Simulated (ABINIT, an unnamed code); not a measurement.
## BaF2 (Frankdicksonite): modes at Γ and the response to a field

Aim: the zone-centre modes of BaF2 (Frankdicksonite).

Calculated with ABINIT 10.8.3; DFT LDA, scalar-relativistic, plane waves, PseudoDojo norm-conserving pseudopotentials.

### Step 1. Starting point

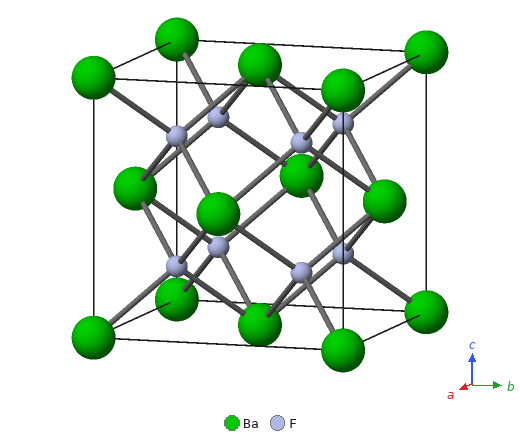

Start, viewed slightly off an axis; barium green, fluorine light blue. This picture shows the conventional cell, with its axes. Some periodic images of atoms are drawn too.

### Step 2. Relaxation

The harmonic expansion needs vanishing forces, and a free crystal bears no stress, so cell and atoms are brought to rest. Stress is more sensitive to the basis than forces are: the last 3 Ha under the cutoff are smoothed with ecutsm, and the cutoff is raised above that of the later runs.

The starting cell comes from a relaxation made beforehand in the unnamed code (LDA, PseudoDojo NC).

relax.abi reads:

```
# relaxation
ionmov 2
optcell 2
dilatmx 1.08
ntime 40
tolmxf 1.0d-05
tolvrs 1.0d-14
prtwf 0
prtden 0
chksymtnons 0

# basis, mesh and filling
ecut 42.0
ecutsm 3.0
ngkpt 6 6 6
nshiftk 1
shiftk 0.0 0.0 0.0
istwfk *1
occopt 1
nband 12
nstep 100
diemac 9.0
prtebands 0
prtgsr 0
useylm 1

# cell and atoms
acell 3*1.0 Angstrom
rprim 
    0.0 3.019405477 3.019405477
    3.019405477 0.0 3.019405477
    3.019405477 3.019405477 0.0
ntypat 2
znucl 56 9
natom 3
typat 1 2 2
xred 
    0.0 0.0 0.0
    0.25 0.25 0.25
    0.75 0.75 0.75
pp_dirpath "./pseudo"
pseudos "Ba.upf, F.upf"
```

On the command line:

```console
$ OMP_NUM_THREADS=1 mpirun -n 4 abinit relax.abi > relax.log
```

Numbers of over 12 decimals in the logs are rounded to 6 here.

relax.abo, the main output file:

```text
[banners, grids, parts of the stress and lines that vanish by symmetry left out]
- input  file    -> relax.abi
- output file    -> relax.abo
- root for input  files -> relaxi
[...]
Symmetries : space group Fm -3 m (#225); Bravais cF (face-center cubic)
[...]
mpw =        6116          nfft =      157464          nkpt =          16
[...]
== DATASET  1 ==================================================================
[...]
cutoff_energies: {ecut:  42.0, pawecutdg:  -1.0, }
[...]
ETOT  1  -77.319628351215    -7.732E+01 2.145E-01 1.619E+02
 ETOT  2  -77.583288521312    -2.637E-01 1.020E-03 1.694E+01
 ETOT  3  -77.584035655582    -7.471E-04 5.183E-05 5.334E-01
 ETOT  4  -77.583947194254     8.846E-05 3.664E-06 1.285E+00
 ETOT  5  -77.584125149150    -1.780E-04 1.999E-06 1.171E-02
[...]
At SCF step   14       vres2   =  4.35E-17 < tolvrs=  1.00E-14 =>converged.
[...]
sigma(1 1)= -2.61403196E-05  sigma(3 2)=  0.00000000E+00
  sigma(2 2)= -2.61403196E-05  sigma(3 1)=  0.00000000E+00
  sigma(3 3)= -2.61403196E-05  sigma(2 1)=  0.00000000E+00
[...]
convergence: {deltae: -1.876E-12, res2:  4.350E-17, residm:  4.872E-20, diffor: null, }
etotal    :  -7.75841264E+01
[...]
ETOT  1  -77.583923527630    -7.758E+01 9.665E-09 1.709E+00
[...]
At SCF step   11       vres2   =  1.05E-16 < tolvrs=  1.00E-14 =>converged.
[...]
sigma(1 1)= -2.01805806E-05  sigma(3 2)=  0.00000000E+00
  sigma(2 2)= -2.01805806E-05  sigma(3 1)=  0.00000000E+00
  sigma(3 3)= -2.01805806E-05  sigma(2 1)=  0.00000000E+00
[...]
convergence: {deltae:  3.737E-12, res2:  1.050E-16, residm:  1.428E-20, diffor: null, }
etotal    :  -7.75841467E+01
[...]
ETOT  1  -77.581478425227    -7.758E+01 8.887E-08 2.042E+01
[...]
At SCF step   11       vres2   =  6.51E-16 < tolvrs=  1.00E-14 =>converged.
[...]
sigma(1 1)= -3.23460310E-07  sigma(3 2)=  0.00000000E+00
  sigma(2 2)= -3.23460310E-07  sigma(3 1)=  0.00000000E+00
  sigma(3 3)= -3.23460310E-07  sigma(2 1)=  0.00000000E+00
[...]
convergence: {deltae: -6.821E-13, res2:  6.509E-16, residm:  9.794E-20, diffor: null, }
etotal    :  -7.75841773E+01
[...]
ETOT  1  -77.584176561621    -7.758E+01 1.582E-10 5.325E-03
[...]
ETOT  8  -77.584177259921     6.509E-12 3.203E-18 3.036E-14
 ETOT  9  -77.584177259928    -7.603E-12 2.907E-20 3.969E-15
 At SCF step    9       vres2   =  3.97E-15 < tolvrs=  1.00E-14 =>converged.
[...]
sigma(1 1)= -4.12443913E-09  sigma(3 2)=  0.00000000E+00
  sigma(2 2)= -4.12443914E-09  sigma(3 1)=  0.00000000E+00
  sigma(3 3)= -4.12443914E-09  sigma(2 1)=  0.00000000E+00
[...]
convergence: {deltae: -7.603E-12, res2:  3.969E-15, residm:  2.907E-20, diffor: null, }
etotal    :  -7.75841773E+01
[...]
At Broyd/MD step   4, gradients are converged :
[...]
sigma(1 1)= -4.12443913E-09  sigma(3 2)=  0.00000000E+00
  sigma(2 2)= -4.12443914E-09  sigma(3 1)=  0.00000000E+00
  sigma(3 3)= -4.12443914E-09  sigma(2 1)=  0.00000000E+00
[...]
- sigma(1 1)= -1.21345189E-04  sigma(3 2)=  0.00000000E+00
- sigma(2 2)= -1.21345189E-04  sigma(3 1)=  0.00000000E+00
- sigma(3 3)= -1.21345189E-04  sigma(2 1)=  0.00000000E+00
[...]
fcart     -6.1231558316E-32  6.1231558316E-32 -6.1231558316E-32
           strten     -4.1244391340E-09 -4.1244391357E-09 -4.1244391366E-09
================================================================================

[key lines of the parts left out:]
pressure_GPa:   1.2135E-04
Total energy (etotal) [Ha]= -7.75841772599285E+01
```

The job ended after 65 s (4 MPI ranks of Intel Xeon at 2.70GHz, shared host).

Relaxation path:

| step | energy less that of the first step (eV) | largest force (eV/Å) | volume (Å³) |
| --- | --- | --- | --- |
| 1 | 0.0000 | 0.0000 | 55.05 |
| 2 | -0.0006 | 0.0000 | 55.18 |
| 3 | -0.0014 | 0.0000 | 55.63 |
| 4 | -0.0014 | 0.0000 | 55.64 |

| conventional cell, symmetrised | before | after | change |
| --- | --- | --- | --- |
| a (Å) | 6.039 | 6.060 | +0.4 % |
| b (Å) | 6.039 | 6.060 | +0.4 % |
| c (Å) | 6.039 | 6.060 | +0.4 % |
| volume (Å³/atom) | 18.35 | 18.55 | +1.1 % |

Final coordinates:

```xyz
3
Lattice="0.0000 3.0300 3.0300 3.0300 0.0000 3.0300 3.0300 3.0300 0.0000" Properties=species:S:1:pos:R:3 pbc="T T T"
Ba    0.0000    0.0000    0.0000
F     1.5150    1.5150    1.5150
F     4.5450    4.5450    4.5450
```

This step gave:

```yaml
volume_per_atom: 18.55 Å³
pressure: 1.21e-4 GPa
```

The volume changes by +1.1 % from the cell with which this run began.

### Step 3. Ground state

First-order wavefunctions inherit every error of the ground state, hence the very tight tolvrs. The mesh is shifted off Γ, since shifted meshes converge sums over the zone faster.

gs.abi reads:

```
# ground state
tolvrs 1.0d-16
prtden 1
prtwf 1

# basis, mesh and filling
ecut 34.0
ngkpt 4 4 4
nshiftk 4
shiftk 
    0.5 0.5 0.5
    0.5 0.0 0.0
    0.0 0.5 0.0
    0.0 0.0 0.5
istwfk *1
occopt 1
nband 12
nstep 100
diemac 9.0
prtebands 0
prtgsr 0
useylm 1

# cell and atoms
acell 3*1.0 Angstrom
rprim 
    0.0 3.030007729 3.030007729
    3.030007729 0.0 3.030007729
    3.030007729 3.030007729 0.0
ntypat 2
znucl 56 9
natom 3
typat 1 2 2
xred 
    0.0 0.0 0.0
    0.25 0.25 0.25
    0.75 0.75 0.75
pp_dirpath "./pseudo"
pseudos "Ba.upf, F.upf"
```

On the command line:

```console
$ OMP_NUM_THREADS=1 mpirun -n 4 abinit gs.abi > gs.log
```

gs.abo, the main output file:

```text
[banners, grids, parts of the stress and lines that vanish by symmetry left out]
- input  file    -> gs.abi
- output file    -> gs.abo
- root for input  files -> gsi
[...]
Symmetries : space group Fm -3 m (#225); Bravais cF (face-center cubic)
[...]
mpw =        3575          nfft =       91125          nkpt =          10
[...]
== DATASET  1 ==================================================================
[...]
cutoff_energies: {ecut:  34.0, pawecutdg:  -1.0, }
[...]
ETOT  1  -77.220744467133    -7.722E+01 2.095E-01 2.252E+01
 ETOT  2  -77.547913486095    -3.272E-01 3.004E-04 1.760E+02
 ETOT  3  -77.499159110717     4.875E-02 2.521E-04 3.982E+02
 ETOT  4  -77.567959563986    -6.880E-02 1.242E-03 5.932E+01
 ETOT  5  -77.581436899917    -1.348E-02 2.645E-04 1.324E+00
[...]
ETOT 14  -77.581765473262     3.240E-12 2.094E-18 4.982E-16
 ETOT 15  -77.581765473263    -9.237E-13 1.477E-20 3.829E-17
 At SCF step   15       vres2   =  3.83E-17 < tolvrs=  1.00E-16 =>converged.
[...]
sigma(1 1)=  7.54020016E-05  sigma(3 2)=  0.00000000E+00
  sigma(2 2)=  7.54020016E-05  sigma(3 1)=  0.00000000E+00
  sigma(3 3)=  7.54020016E-05  sigma(2 1)=  0.00000000E+00
[...]
convergence: {deltae: -9.237E-13, res2:  3.829E-17, residm:  1.477E-20, diffor: null, }
etotal    :  -7.75817655E+01
[...]
sigma(1 1)=  7.54020016E-05  sigma(3 2)=  0.00000000E+00
  sigma(2 2)=  7.54020016E-05  sigma(3 1)=  0.00000000E+00
  sigma(3 3)=  7.54020016E-05  sigma(2 1)=  0.00000000E+00
[...]
- sigma(1 1)=  2.21840348E+00  sigma(3 2)=  0.00000000E+00
- sigma(2 2)=  2.21840348E+00  sigma(3 1)=  0.00000000E+00
- sigma(3 3)=  2.21840348E+00  sigma(2 1)=  0.00000000E+00
[...]
fcart     -6.1231558269E-32 -3.0615779135E-32  1.2246311654E-31
           strten      7.5402001594E-05  7.5402001594E-05  7.5402001594E-05
================================================================================

[key lines of the parts left out:]
pressure_GPa:  -2.2184E+00
```

Elapsed: 9.2 s, on 4 MPI ranks.

Numbers from this step:

```
pressure : -2.218 GPa
```

The cell stands at -2.2 GPa: the relaxation ran with a smoothed and higher cutoff and on another k mesh.

### Step 4. Empty bands

Empty bands on the ground state's density check that the gap assumed so far is there in this cell.

gap.abi reads:

```
# empty bands on the ground state's density
iscf -2
getden_filepath "gso_DEN"
tolwfr 1.0d-12
nbdbuf 2
prtwf 0

# basis, mesh and filling
ecut 34.0
ngkpt 6 6 6
nshiftk 1
shiftk 0.0 0.0 0.0
istwfk *1
occopt 1
nband 16
nstep 100
diemac 9.0
prtebands 0
prtgsr 0
useylm 1

# cell and atoms
acell 3*1.0 Angstrom
rprim 
    0.0 3.030007729 3.030007729
    3.030007729 0.0 3.030007729
    3.030007729 3.030007729 0.0
ntypat 2
znucl 56 9
natom 3
typat 1 2 2
xred 
    0.0 0.0 0.0
    0.25 0.25 0.25
    0.75 0.75 0.75
pp_dirpath "./pseudo"
pseudos "Ba.upf, F.upf"
```

On the command line:

```console
$ OMP_NUM_THREADS=1 mpirun -n 4 abinit gap.abi > gap.log
```

gap.abo, the main output file:

```text
[banners, grids, parts of the stress and lines that vanish by symmetry left out]
- input  file    -> gap.abi
- output file    -> gap.abo
- root for input  files -> gapi
[...]
Symmetries : space group Fm -3 m (#225); Bravais cF (face-center cubic)
[...]
mpw =        3582          nfft =       91125          nkpt =          16
[...]
== DATASET  1 ==================================================================
[...]
cutoff_energies: {ecut:  34.0, pawecutdg:  -1.0, }
[...]
-outvars: echo values of variables after computation
            acell      1.8897261259E+00  1.8897261259E+00  1.8897261259E+00 Bohr
================================================================================
```

It took 7.8 s on 4 MPI ranks; 30 s of CPU time.

Read from the output:

```yaml
gap_on_the_k_mesh: 6.751 eV
```

In this cell the gap on the mesh is 6.8 eV, indirect (smallest direct 6.9 eV), so fixed occupations hold.

### Step 5. Linear response at Γ

The derivative of the wavefunctions by k comes first, since the response to a field is built on it; then the field and the displacements that symmetry doesn't supply are solved at q = 0.

It reads the wavefunctions written in step 3.

dfpt_gamma.abi reads:

```
ndtset 2

# common to the responses
getwfk_filepath "gso_WFK"
kptopt 2
nqpt 1
qpt 0.0 0.0 0.0
asr 0
chneut 0

# d/dk
rfelfd1 2
rfdir1 1 1 1
iscf1 -3
tolwfr1 1.0d-20

# displacements, field
rfphon2 1
rfatpol2 1 3
rfdir2 1 1 1
rfelfd2 3
getddk2 1
tolvrs2 1.0d-10
prtwf2 0

# basis, mesh and filling
ecut 34.0
ngkpt 4 4 4
nshiftk 4
shiftk 
    0.5 0.5 0.5
    0.5 0.0 0.0
    0.0 0.5 0.0
    0.0 0.0 0.5
istwfk *1
occopt 1
nband 12
nstep 100
diemac 9.0
prtebands 0
prtgsr 0
useylm 1

# cell and atoms
acell 3*1.0 Angstrom
rprim 
    0.0 3.030007729 3.030007729
    3.030007729 0.0 3.030007729
    3.030007729 3.030007729 0.0
ntypat 2
znucl 56 9
natom 3
typat 1 2 2
xred 
    0.0 0.0 0.0
    0.25 0.25 0.25
    0.75 0.75 0.75
pp_dirpath "./pseudo"
pseudos "Ba.upf, F.upf"
```

On the command line:

```console
$ OMP_NUM_THREADS=1 mpirun -n 4 abinit dfpt_gamma.abi > dfpt_gamma.log
```

dfpt_gamma.abo, the main output file:

```text
[banners, grids, parts of the stress and lines that vanish by symmetry left out]
- input  file    -> dfpt_gamma.abi
- output file    -> dfpt_gamma.abo
- root for input  files -> dfpt_gammai
[...]
DATASET    1 : space group Fm -3 m (#225); Bravais cF (face-center cubic)
[...]
nfft =       91125          nkpt =         128
[...]
DATASET    2 : space group Fm -3 m (#225); Bravais cF (face-center cubic)
[...]
nfft =       91125          nkpt =         128
[...]
== DATASET  1 ==================================================================
[...]
cutoff_energies: {ecut:  34.0, pawecutdg:  -1.0, }
[...]
-  9.00000   7.00000  201202                  znucl, zion, pspdat
[...]
Perturbation : derivative vs k along direction   1
[...]
iter   2DEtotal(Ha)        deltaE(Ha) residm    vres2
-ETOT  1  -23.398553159927     -2.340E+01 1.629E-01 0.000E+00
 ETOT  2  -23.451931600785     -5.338E-02 1.074E-03 0.000E+00
```

Elapsed: 19 s, on 4 MPI ranks.

The run ended with an error.

(Continued in part 2 of 2.)

[Host names and launcher messages were left out of these logs when they were recorded.]

[Logs are printed without paths, hosts, clocks, repeated set-up lines and the standing remarks that a program may print on its own settings, such as how far it seeks lower states.]

[Hosts, paths, dates, database ids (printed as entryN), source tags and the programs' standing remarks are cut or masked in the printed files.]
